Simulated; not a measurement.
**ThSiO4 (I4_1/amd): V_Th, q = 0**

Wanted: the geometry of V_Th at charge 0 in ThSiO4 (I4_1/amd), and the states that it brings. We take a cell of 96 host atoms with 1 Th taken out.

Main program and level: unnamed code; plane-wave PAW DFT, PBEsol; relaxation and single points of a defect supercell.

**1. The structure**

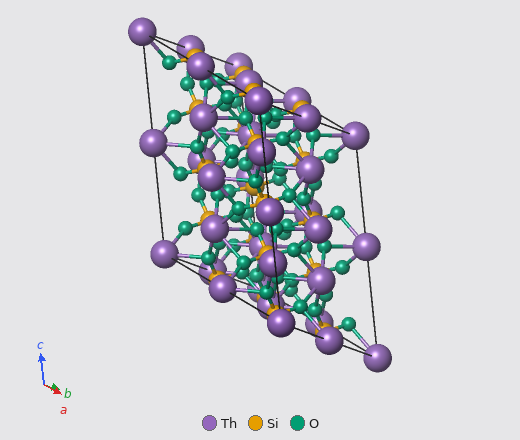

The cell as given, slightly off an axis (thorium purple, silicon orange, oxygen teal). Bonds to atoms that aren't drawn are left out. Some periodic images of atoms are drawn too.

The cell holds 95 atoms: 15 Th, 16 Si and 64 O. Cell: a = 11.891 Å, b = 11.891 Å, c = 11.891 Å, α = 106.3°, β = 106.3°, γ = 116.0°. It derives from ThSiO4 (space group I4_1/amd). Nearest the centre at fractional (0.750, 0.750, 0.500): O94 at 2.36 Å, O79 at 2.36 Å, O89 at 2.36 Å, O82 at 2.36 Å, O56 at 2.45 Å, O48 at 2.45 Å, O88 at 2.45 Å, O81 at 2.45 Å.

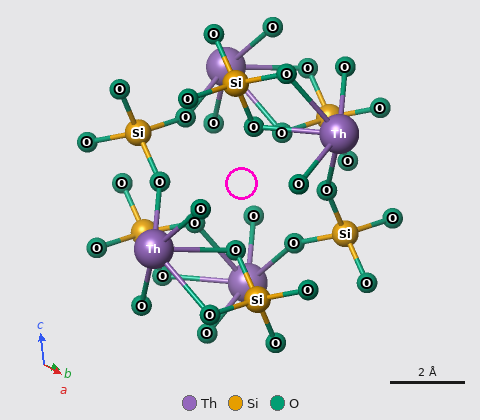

The atoms within 5 Å of the centre. A ring marks the centre wherever it is empty.

The host's dielectric constants go in as inputs: (3.70, 3.70, 3.93) for the electrons alone, (13.49, 13.49, 12.00) with the ions, from a response run on this crystal (DFPT, PBEsol) at that run's own cell.

The cell's shortest repeat is 11.9 Å.

Spin is on, and the cell's moment is fixed at 4 μB.

**2. Relaxing the atoms, PBEsol**

Random displacements of about 0.05 Å break the site symmetry at the start, so that the relaxation can reach a distorted minimum if there is one. Forces are taken at the zone centre alone. The moment is locked at 4 μB to get this spin state; other moments, where tried, are runs of their own.

Contents of q0_M4.relax/input.yaml:

```yaml
crystal:
  lattice:
    - [-3.56516472, 3.56516472, 3.15100378]
    - [3.56516472, -3.56516472, 3.15100378]
    - [3.56516472, 3.56516472, -3.15100378]
  atoms:
    - { symbol: Th, position: [0.5, 0.5, 0.0] }
    - { symbol: Th, position: [0.25, 0.75, 0.5] }
    - { symbol: Si, position: [0.0, 0.0, 0.0] }
    - { symbol: Si, position: [0.75, 0.25, 0.5] }
    - { symbol: O, position: [0.166937, 0.344175, 0.177237] }
    - { symbol: O, position: [0.7397, 0.416937, 0.322763] }
    - { symbol: O, position: [0.094175, 0.416937, 0.677237] }
    - { symbol: O, position: [0.166937, 0.9897, 0.822763] }
    - { symbol: O, position: [0.655825, 0.833063, 0.822763] }
    - { symbol: O, position: [0.583063, 0.2603, 0.677237] }
    - { symbol: O, position: [0.583063, 0.905825, 0.322763] }
    - { symbol: O, position: [0.0103, 0.833063, 0.177237] }
  supercell: [2, 2, 2]
  defects: [{ vacancy: 84 }]
basis:
  ecutwfc: 420
  xc_grid: 2
hamiltonian:
  xc: pbesol
  pseudopotentials: { kind: paw, paw: { folder: soft_1 }, xc_functional: pbe }
kpoints:
  mp_grid: { grid: [1, 1, 1] }
magnetization:
  spin_polarized: true
  initial_magnetization: 4
  spin_locking: { lock_magnetization: hard }
scf:
  occupations: { method: fixed }
  max_iter: 60
output:
  forces: true
  charged_corrections:
    epsilon: [3.7, 3.7, 3.93]
    static_epsilon: [13.49, 13.49, 12.0]
    defect_position: [0.75, 0.75, 0.5]
relax:
  f_tol: 0.02
  max_steps: 60
  random_displacement: { amplitude: 0.05, seed: 3250 }
checkpoint:
  write: "../q0_M4.relax.run"
  compress: false
  write_wavefunctions: true
  write_every: 100000
```

Run with:

```sh
> dft run input.yaml --threads 4 --pin off --max-ram 17899MiB --backend cpu --events-out ev --progress --plain --runs-dir out
```

Numbers of over 12 decimals in the logs are rounded to 6 here.

What it wrote:

```text
[... repeated set-up lines and file paths are left out, and long positions are rounded to six places ...]
Engine: dft, aarch64-unknown-linux-gnu
Pseudopotentials: kind: paw
Pseudopotential: Th, paw, valence charge 12, recommended cutoff 420 eV (normal), soft_1/Th.paw
Pseudopotential: Si, paw, valence charge 4, recommended cutoff 420 eV (normal), soft_1/Si.paw
Pseudopotential: O, paw, valence charge 6, recommended cutoff 420 eV (normal), soft_1/O.paw
Functional definition: PBEsol
  exchange = pbesol_x
  correlation = pbesol_c
Crystal: 95 atoms, lattice volume = 1281.617 Å³
Basis set: ecut = 420 eV, 25017 PW (Γ), exchange–correlation on 160×160×160 points (8 copies of the dense FFT grid, shifted against one another)
Bands: 411, of which v1, the nominal top of the filled ones, is band 314 counted from 1 (313 counted from 0)
Symmetry: 1 space group operations
k-points: 1
Non-local potential: Th, projectors of the file, l = 0: 3, l = 1: 2, l = 2: 2, l = 3: 3
Non-local potential: Si, projectors of the file, l = 0: 2, l = 1: 2, l = 2: 1
Non-local potential: O, projectors of the file, l = 0: 2, l = 1: 2, l = 2: 1
PAW form: soft (Blöchl's): semilocal exchange-correlation on the pseudo side does not see the compensation charge
PAW frozen core: Th, regenerated for the run's functional, and the local potential with it (the file was generated under x = pbe(κ = 0.804, μ = 0.219515), c = pbe(β = 0.066725))
PAW frozen core: Si, regenerated for the run's functional, and the local potential with it (the file was generated under x = pbe(κ = 0.804, μ = 0.219515), c = pbe(β = 0.066725))
PAW frozen core: O, regenerated for the run's functional, and the local potential with it (the file was generated under x = pbe(κ = 0.804, μ = 0.219515), c = pbe(β = 0.066725))
PAW one-centre angular grid: Th, 590 points (default); XC on 64 Gauss nodes
PAW one-centre angular grid: Si, 110 points (default); XC on 64 Gauss nodes
PAW one-centre angular grid: O, 110 points (default); XC on 64 Gauss nodes
Initial density: superposition of atomic densities (chi_scale 0.1, normalization cell, long waves kept (reshape's long-wave potential 0.48 eV rms))
Starting moments: Σ|m| = 4 μB on 95 of 95 sites
Initial wavefunctions: pseudopotential atomic-orbital guess
Functional: x = pbesol(κ = 0.804, μ = 0.123457), c = pbesol(β = 0.046)
SCF iter   1: F=—  HF=-241934.388376 eV  |F-HF|=—  |Δ(HF+E_count)|=         —  Δρ=4.82e-2 (↑3.34e-2 ↓4.82e-2)  dr2=1.40e2  dr2_m=2.98e0  M=4.000 μB ∫|m|=4.232 μB  β_m=0.30  ethr=3.10e-3  ⟨swp⟩=4.0  Hψ=2678  notcnv=0  defer=170
preconditioner: auto → Resta (q_TF=auto, 2.422 Å⁻¹)  ε∞=5.8  [insulator: Δε(μ)=0.081 eV  Ē_g=11.602 eV  n_scr=296 (ndim 8)  ℏωp=25.4 eV  f_vac=0.003  ε∞_Penn≈5.8]
spin=Collinear: Resta preconditioning applied to the charge; magnetization (m = ρ↑ − ρ↓) channel mixes plain (no charge-response kernel on spin).
SCF iter   2: F=—  HF=-241918.977279 eV  |F-HF|=—  |Δ(HF+E_count)|=    1.54e1  Δρ=4.06e-2 (↑2.47e-2 ↓4.06e-2)  dr2=7.77e1  dr2_m=2.84e0  M=4.000 μB ∫|m|=4.294 μB  β_m=0.38  ethr=3.10e-3  ⟨swp⟩=3.0  Hψ=1387  notcnv=0  defer=182
SCF iter   3: F=—  HF=-241912.078912 eV  |F-HF|=—  |Δ(HF+E_count)|=    6.90e0  Δρ=3.59e-2 (↑1.82e-2 ↓3.59e-2)  dr2=4.86e1  dr2_m=2.38e0  M=4.000 μB ∫|m|=4.311 μB  β_m=0.40  ethr=3.10e-3  ⟨swp⟩=3.0  Hψ=1400  notcnv=0  defer=181
SCF iter   4: F=—  HF=-241907.136330 eV  |F-HF|=—  |Δ(HF+E_count)|=    4.94e0  Δρ=3.11e-2 (↑9.39e-3 ↓3.11e-2)  dr2=2.77e1  dr2_m=1.98e0  M=4.000 μB ∫|m|=4.386 μB  β_m=0.35  ethr=3.10e-3  ⟨swp⟩=4.5  Hψ=1171  notcnv=0  defer=187
SCF iter   5: F=—  HF=-241904.732180 eV  |F-HF|=—  |Δ(HF+E_count)|=    2.40e0  Δρ=1.61e-2 (↑5.87e-3 ↓1.61e-2)  dr2=7.20e0  dr2_m=6.41e-1  M=4.000 μB ∫|m|=4.273 μB  β_m=0.41  ethr=3.10e-3  ⟨swp⟩=3.0  Hψ=1337  notcnv=0  defer=185
SCF iter   6: F=—  HF=-241904.754196 eV  |F-HF|=—  |Δ(HF+E_count)|=   2.20e-2  Δρ=2.25e-2 (↑4.08e-3 ↓2.25e-2)  dr2=1.32e1  dr2_m=1.20e0  M=4.000 μB ∫|m|=4.395 μB  β_m=0.33  ethr=1.15e-3  ⟨swp⟩=3.5  Hψ=1223  notcnv=0  defer=187
SCF iter   7: F=—  HF=-241904.386954 eV  |F-HF|=—  |Δ(HF+E_count)|=   3.67e-1  Δρ=1.26e-2 (↑2.57e-3 ↓1.26e-2)  dr2=3.75e0  dr2_m=4.52e-1  M=4.000 μB ∫|m|=4.309 μB  β_m=0.35  ethr=1.15e-3  ⟨swp⟩=2.0  Hψ=672  notcnv=0  defer=184
SCF iter   8: F=—  HF=-241904.436525 eV  |F-HF|=—  |Δ(HF+E_count)|=   4.96e-2  Δρ=9.21e-3 (↑2.03e-3 ↓9.21e-3)  dr2=1.95e0  dr2_m=2.15e-1  M=4.000 μB ∫|m|=4.316 μB  β_m=0.30  ethr=5.97e-4  ⟨swp⟩=3.0  Hψ=791  notcnv=0  defer=187
SCF iter   9: F=—  HF=-241904.407897 eV  |F-HF|=—  |Δ(HF+E_count)|=   2.86e-2  Δρ=7.44e-3 (↑1.23e-3 ↓7.44e-3)  dr2=1.18e0  dr2_m=1.49e-1  M=4.000 μB ∫|m|=4.336 μB  β_m=0.32  ethr=3.11e-4  ⟨swp⟩=2.0  Hψ=671  notcnv=0  defer=189
SCF iter  10: F=—  HF=-241904.398701 eV  |F-HF|=—  |Δ(HF+E_count)|=   9.20e-3  Δρ=5.36e-3 (↑8.48e-4 ↓5.36e-3)  dr2=6.65e-1  dr2_m=8.01e-2  M=4.000 μB ∫|m|=4.345 μB  β_m=0.35  ethr=1.88e-4  ⟨swp⟩=1.5  Hψ=745  notcnv=0  defer=189
SCF iter  11: F=—  HF=-241904.413085 eV  |F-HF|=—  |Δ(HF+E_count)|=   1.44e-2  Δρ=5.76e-3 (↑7.10e-4 ↓5.76e-3)  dr2=6.56e-1  dr2_m=9.22e-2  M=4.000 μB ∫|m|=4.360 μB  β_m=0.27  ethr=1.06e-4  ⟨swp⟩=2.0  Hψ=653  notcnv=0  defer=187
SCF iter  12: F=—  HF=-241904.400094 eV  |F-HF|=—  |Δ(HF+E_count)|=   1.30e-2  Δρ=1.76e-3 (↑5.37e-4 ↓1.76e-3)  dr2=6.26e-2  dr2_m=8.03e-3  M=4.000 μB ∫|m|=4.348 μB  β_m=0.30  ethr=1.04e-4  ⟨swp⟩=1.5  Hψ=646  notcnv=0  defer=184
SCF iter  13: F=—  HF=-241904.402747 eV  |F-HF|=—  |Δ(HF+E_count)|=   2.65e-3  Δρ=7.71e-4 (↑3.44e-4 ↓7.71e-4)  dr2=1.01e-2  dr2_m=2.14e-3  M=4.000 μB ∫|m|=4.351 μB  β_m=0.44  ethr=9.97e-6  ⟨swp⟩=3.0  Hψ=886  notcnv=0  defer=190
SCF iter  14: F=—  HF=-241904.406456 eV  |F-HF|=—  |Δ(HF+E_count)|=   3.71e-3  Δρ=6.44e-4 (↑1.80e-4 ↓6.44e-4)  dr2=8.96e-3  dr2_m=1.13e-3  M=4.000 μB ∫|m|=4.353 μB  β_m=0.41  ethr=1.61e-6  ⟨swp⟩=2.0  Hψ=1146  notcnv=0  defer=190
SCF iter  15: F=—  HF=-241904.408446 eV  |F-HF|=—  |Δ(HF+E_count)|=   1.99e-3  Δρ=4.51e-4 (↑1.20e-4 ↓4.51e-4)  dr2=4.56e-3  dr2_m=5.54e-4  M=4.000 μB ∫|m|=4.353 μB  β_m=0.37  ethr=1.43e-6  ⟨swp⟩=2.0  Hψ=1308  notcnv=0  defer=190
SCF iter  16: F=—  HF=-241904.408401 eV  |F-HF|=—  |Δ(HF+E_count)|=   4.46e-5  Δρ=2.53e-4 (↑7.95e-5 ↓2.53e-4)  dr2=1.64e-3  dr2_m=1.68e-4  M=4.000 μB ∫|m|=4.352 μB  β_m=0.35  ethr=7.26e-7  ⟨swp⟩=2.0  Hψ=696  notcnv=0  defer=190
SCF iter  17: F=—  HF=-241904.408448 eV  |F-HF|=—  |Δ(HF+E_count)|=   4.69e-5  Δρ=2.29e-4 (↑6.31e-5 ↓2.29e-4)  dr2=1.15e-3  dr2_m=1.50e-4  M=4.000 μB ∫|m|=4.352 μB  β_m=0.34  ethr=2.62e-7  ⟨swp⟩=2.0  Hψ=901  notcnv=0  defer=190
[...]
SCF 1 converged in 25 iterations: F = -241904.408466 eV  dr2 = 3.57e-6
  greatest PAW one-centre occupation: 0.981 electrons in one spin orbital (limit 2), on the Th atom at site 73 (counted from 0), in its partial waves of l = 0
relax step   1: F+E_penalty+E_count = -241904.40846617 eV  Δ(F+E_penalty+E_count) = +0.000e0 eV  max|allowed force component| = 2.841e0 eV/Å  Δτ_max = 0.0000 Å  (25 SCF iters, dr2 threshold 1.00e-5 eV, accepted)
[... the SCF cycles and remarks between the steps are left out from here to the last step ...]
relax step   2: F+E_penalty+E_count = -241906.33743571 eV  Δ(F+E_penalty+E_count) = -1.929e0 eV  max|allowed force component| = 2.280e0 eV/Å  Δτ_max = 0.1900 Å  (18 SCF iters, dr2 threshold 1.00e-4 eV, accepted)
relax step   3: F+E_penalty+E_count = -241907.28167341 eV  Δ(F+E_penalty+E_count) = -9.442e-1 eV  max|allowed force component| = 5.125e-1 eV/Å  Δτ_max = 0.2000 Å  (18 SCF iters, dr2 threshold 1.00e-4 eV, accepted)
relax step   4: F+E_penalty+E_count = -241907.48071184 eV  Δ(F+E_penalty+E_count) = -1.990e-1 eV  max|allowed force component| = 9.004e-2 eV/Å  Δτ_max = 0.1092 Å  (21 SCF iters, dr2 threshold 1.64e-5 eV, accepted)
relax step   5: F+E_penalty+E_count = -241907.48965239 eV  Δ(F+E_penalty+E_count) = -8.941e-3 eV  max|allowed force component| = 4.141e-2 eV/Å  Δτ_max = 0.0390 Å  (21 SCF iters, dr2 threshold 5.07e-7 eV, accepted)
relax step   6: F+E_penalty+E_count = -241907.49215050 eV  Δ(F+E_penalty+E_count) = -2.498e-3 eV  max|allowed force component| = 2.917e-2 eV/Å  Δτ_max = 0.0270 Å  (23 SCF iters, accepted)
relax step   7: F+E_penalty+E_count = -241907.49319643 eV  Δ(F+E_penalty+E_count) = -1.046e-3 eV  max|allowed force component| = 2.473e-2 eV/Å  Δτ_max = 0.0144 Å  (18 SCF iters, accepted)
relax step   8: F+E_penalty+E_count = -241907.49341193 eV  Δ(F+E_penalty+E_count) = -2.155e-4 eV  max|allowed force component| = 2.376e-2 eV/Å  Δτ_max = 0.0039 Å  (16 SCF iters, accepted)
relax step   9: F+E_penalty+E_count = -241907.49367641 eV  Δ(F+E_penalty+E_count) = -2.645e-4 eV  max|allowed force component| = 1.816e-2 eV/Å  Δτ_max = 0.0077 Å  (16 SCF iters, dr2 threshold 4.06e-7 eV, accepted)
iter 1 solved again at ethr=8.96e-12 eV; its pass at ethr=3.10e-3 eV (dr2=5.62e-8 eV) is discarded
SCF iter   1: F=—  HF=-241907.493676 eV  |F-HF|=—  |Δ(HF+E_count)|=         —  Δρ=1.73e-6 (↑4.42e-7 ↓1.73e-6)  dr2=5.90e-8  dr2_m=9.54e-9  M=4.000 μB ∫|m|=4.392 μB  β_m=0.30  ethr=8.96e-12  ⟨swp⟩=1.0  Hψ=1860  notcnv=0  defer=180
SCF iter   2: F=—  HF=-241907.493676 eV  |F-HF|=—  |Δ(HF+E_count)|=   3.79e-8  Δρ=1.30e-5 (↑4.70e-7 ↓1.30e-5)  dr2=3.53e-6  dr2_m=4.81e-7  M=4.000 μB ∫|m|=4.392 μB  β_m=0.17  ethr=8.96e-12  ⟨swp⟩=3.0  Hψ=1820  notcnv=0  recentre
SCF iter   3: F=—  HF=-241907.493676 eV  |F-HF|=—  |Δ(HF+E_count)|=   3.39e-8  Δρ=2.40e-6 (↑3.92e-7 ↓2.40e-6)  dr2=1.25e-7  dr2_m=1.68e-8  M=4.000 μB ∫|m|=4.392 μB  β_m=0.14  ethr=8.96e-12  ⟨swp⟩=2.0  Hψ=922  notcnv=0  defer=180
iter 4 did not close the SCF: its close was put off for a magnetic moment that had not settled (scf_convergence_deferred on its scf_iter line)
SCF iter   4: F=-241907.493676 eV  HF=-241907.493676 eV  |F-HF|=4.37e-9  |Δ(HF+E_count)|=   1.98e-9  Δρ=9.79e-7 (↑3.24e-7 ↓9.79e-7)  dr2=1.65e-8  dr2_m=3.42e-9  M=4.000 μB ∫|m|=4.392 μB  β_m=0.14  ethr=8.96e-12  ⟨swp⟩=1.5  Hψ=1473  notcnv=0
SCF iter   5: F=-241907.493676 eV  HF=-241907.493676 eV  |F-HF|=3.58e-9  |Δ(HF+E_count)|=   7.74e-9  Δρ=3.36e-7 (↑1.85e-7 ↓3.36e-7)  dr2=4.06e-9  dr2_m=3.06e-10  M=4.000 μB ∫|m|=4.392 μB  ethr=2.63e-12  ⟨swp⟩=1.0  Hψ=1729  notcnv=0
SCF 10 converged in 5 iterations: F = -241907.493676 eV  dr2 = 4.06e-9
relax step  10: F+E_penalty+E_count = -241907.49367645 eV  Δ(F+E_penalty+E_count) = -4.095e-8 eV  max|allowed force component| = 1.823e-2 eV/Å  Δτ_max = 0.0000 Å  (5 SCF iters, accepted)
NSCF: frozen V_eff on 1 k-points
the band table was solved once a step of the walk had ended and its energy, with any forces and stress, was formed, with the checks that follow a solve (3791 applications of the Hamiltonian). They found nothing against the state; [...]
SCF converged after 5 iterations
Magnetization: 4.0000 μB (316.0000 up, 312.0000 down)
Absolute magnetization: 4.3973 μB (∫|ρ↑−ρ↓|, with the PAW one-centre terms)
Spin contamination: 0.0075 ħ² per cell (⟨S²⟩ above its minimum at these occupations)
Per-site moments (μB) at R_I (Å): [(0.00037766, 0.967269), (0.00119583, 0.969112), (-0.000469832, 0.676301), [... 92 left out ...]
Free energy (F): -241907.493676 eV
Harris-Foulkes:  -241907.493676 eV  (|F-HF|=3.58e-9)
Internal energy: -241907.493676 eV  (E = F + TS)
E sigma→0 (E₀):  -241907.493676 eV
Fermi energy:    7.110742 (↑ 6.994600, ↓ 7.110742) eV
--- Per-component energies (eV) ---
  E_band       = -1073.352920
  E_kinetic    = 14946.998270
  E_local      = -31496.188359  (includes V_loc(G=0)·N_el)
  E_nonlocal   = 5973.186992
  E_hartree    = 11177.445808
  E_xc         = -14372.557011
  E_vxc        = -9315.196075  (∫ρ·V_xc dr)
  E_paw        = -193111.361201  (= ΣΔE_a)
  E_vpaw       = -3537.094692  (= ΣTr[D̂ρ^β])
  E_aug_tail   = 0.050233  (compensation charges beyond the density's cutoff)
  E_ewald      = -35029.888408
  E_core_change = 4.819999  (= ΣΔE_core)
  E_smearing   = -0.000000  (= −TS)
  E_closure    = 0.000000  (closes the sum)
  Σ components = -241907.493676   (vs F -241907.493676, Δ=0.00e0)
--- Forces (eV/Å), atoms counted from 1 ---
  atom   1  Th     0.00263388     0.00569777     0.00094259
  atom   2  Th    -0.00415183    -0.00507704    -0.00115799
  [... 12 atoms left out ...]
  atom  15  Si    -0.00363038     0.00082617     0.00909086
  [... 32 atoms left out ...]
  atom  48  O      0.00278462    -0.00669633    -0.00169693
  [... 7 atoms left out ...]
  atom  56  O      0.00129682    -0.00002506    -0.00633998
  [... 22 atoms left out ...]
  atom  79  O     -0.00211091     0.01239203    -0.00034421
  [... 1 atom left out ...]
  atom  81  O      0.00083359     0.00329757     0.00192281
  atom  82  O      0.01317827     0.00088317    -0.00484713
  [... 3 atoms left out ...]
  atom  86  Si    -0.00040908    -0.00198729    -0.00577392
  [... 1 atom left out ...]
  atom  88  O     -0.00589734     0.00190031    -0.00184230
  atom  89  O     -0.00153627     0.00284353     0.00749732
  [... 4 atoms left out ...]
  atom  94  O      0.00670836    -0.00051638    -0.00988010
  [... 1 atom left out ...]
  max |Σ_I F_I| component: 1.36e-5 eV/Å
--- Band table (eV) ---
  k-point 0 ↑: bands = ["-29.4963", "-29.4842", "-29.4770", "-29.4727", [... 403 left out ...] "13.2448", "13.2626", "13.2670", "13.2861"]
  k-point 0 ↓: bands = ["-29.4950", "-29.4833", "-29.4761", "-29.4697", [... 403 left out ...] "13.2588", "13.2762", "13.2813", "13.2931"]
--- Relaxed structure (10 steps of the walk, 10 accepted, 0 SCFs on fresh bases) ---
  F+E_penalty+E_count = -241907.49367645 eV   max|allowed force component| = 1.823e-2 eV/Å
  atoms:
    - { symbol: Th, position: [0.249912, 0.249856, -6.2756616325856365e-6] }
    - { symbol: Th, position: [0.121974, 0.372801, 0.250048] }
    [... 12 atoms left out ...]
    - { symbol: Si, position: [0.000545, 0.001106, 0.500705] }
    [... 32 atoms left out ...]
    - { symbol: O, position: [0.019467, 0.928331, 0.593977] }
    [... 7 atoms left out ...]
    - { symbol: O, position: [0.571333, 0.481659, 0.406673] }
    [... 22 atoms left out ...]
    - { symbol: O, position: [0.536104, 0.706862, 0.331189] }
    [... 1 atom left out ...]
    - { symbol: O, position: [0.834258, 0.925273, 0.406542] }
    - { symbol: O, position: [0.793800, 0.624673, 0.331091] }
    [... 3 atoms left out ...]
    - { symbol: Si, position: [0.498984, 0.499779, 0.500678] }
    [... 1 atom left out ...]
    - { symbol: O, position: [0.573496, 0.665919, 0.593797] }
    - { symbol: O, position: [0.873862, 0.706972, 0.670474] }
    [... 4 atoms left out ...]
    - { symbol: O, position: [0.795589, 0.963626, 0.670388] }
    [... 1 atom left out ...]
```

Run time: 6.2 min. Hardware: 4 threads of Arm Neoverse V2, shared host; peak memory 3.1 GiB; 24 min of CPU time.

Step by step:

| step | energy less that of the first step (eV) | largest force component (eV/Å) |
| --- | --- | --- |
| 1 | 0.0000 | 2.8407 |
| 2 | -1.9290 | 2.2805 |
| 3 | -2.8732 | 0.5125 |
| 4 | -3.0722 | 0.0900 |
| 5 | -3.0812 | 0.0414 |
| 6 | -3.0837 | 0.0292 |
| 7 | -3.0847 | 0.0247 |
| 8 | -3.0849 | 0.0238 |
| 9 | -3.0852 | 0.0182 |
| 10 | -3.0852 | 0.0182 |

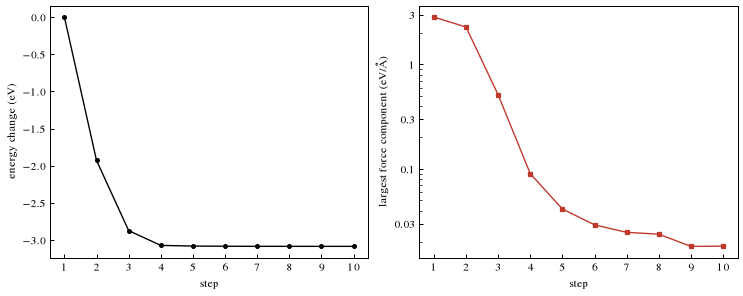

Energy and largest force along the relaxation.

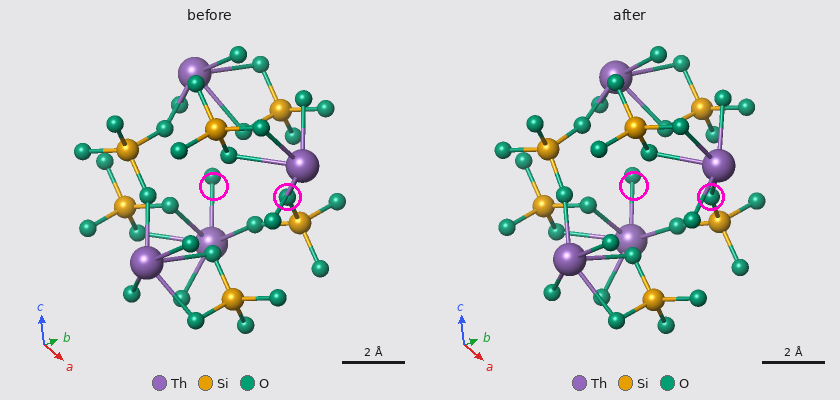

Before and after: the atoms that start within 5 Å of the centre. O48, which moves most, is ringed if it is among them. A ring with no atom in it marks the empty centre.

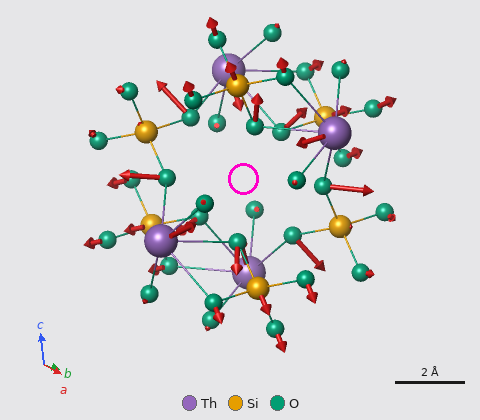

Displacements in the relaxation from the typed sites near the centre, exaggerated, the mean shift taken out; the longest in the cell stands for 0.15 Å. A ring marks the centre wherever it is empty.

The atoms that moved most (Å, from the sites as typed, ahead of the random displacement, the mean shift of all atoms taken out):

| atom | dx | dy | dz | length |
| --- | --- | --- | --- | --- |
| O48 | 0.013 | 0.059 | 0.134 | 0.147 |
| O88 | 0.057 | 0.013 | -0.131 | 0.144 |
| O81 | -0.024 | -0.049 | 0.129 | 0.140 |
| O56 | -0.048 | -0.023 | -0.127 | 0.137 |
| Th50 | 0.105 | -0.006 | 0.066 | 0.124 |
| Th74 | -0.005 | 0.105 | -0.065 | 0.124 |
| Th85 | -0.104 | 0.002 | 0.065 | 0.122 |
| Th38 | 0.002 | -0.104 | -0.064 | 0.122 |

The largest force component ends at 0.0182 eV/Å, within the tolerance of 0.02 eV/Å. The energy fell by 3.09 eV, counted from the randomly displaced start.

The atoms nearest to the centre after the run:

| atom | distance (Å) |
| --- | --- |
| O89 | 2.471 |
| O82 | 2.472 |
| O94 | 2.477 |
| O79 | 2.484 |
| O56 | 2.583 |
| O81 | 2.584 |
| O48 | 2.591 |
| O88 | 2.598 |

(Continued in part 2 of 2.)

[Logs are printed without paths, hosts, clocks, repeated set-up lines and the standing remarks that a program may print on its own settings, such as how far it seeks lower states.]

[Hosts, paths, dates, database ids (printed as entryN), source tags and the programs' standing remarks are cut or masked in the printed files.]

[A defect's name tells the site on which it was built; relaxed atoms can leave that site.]

[For some hosts the program warned that the k-mesh of the response run may be too coarse for force constants and the static dielectric constant; such warnings are not shown here.]
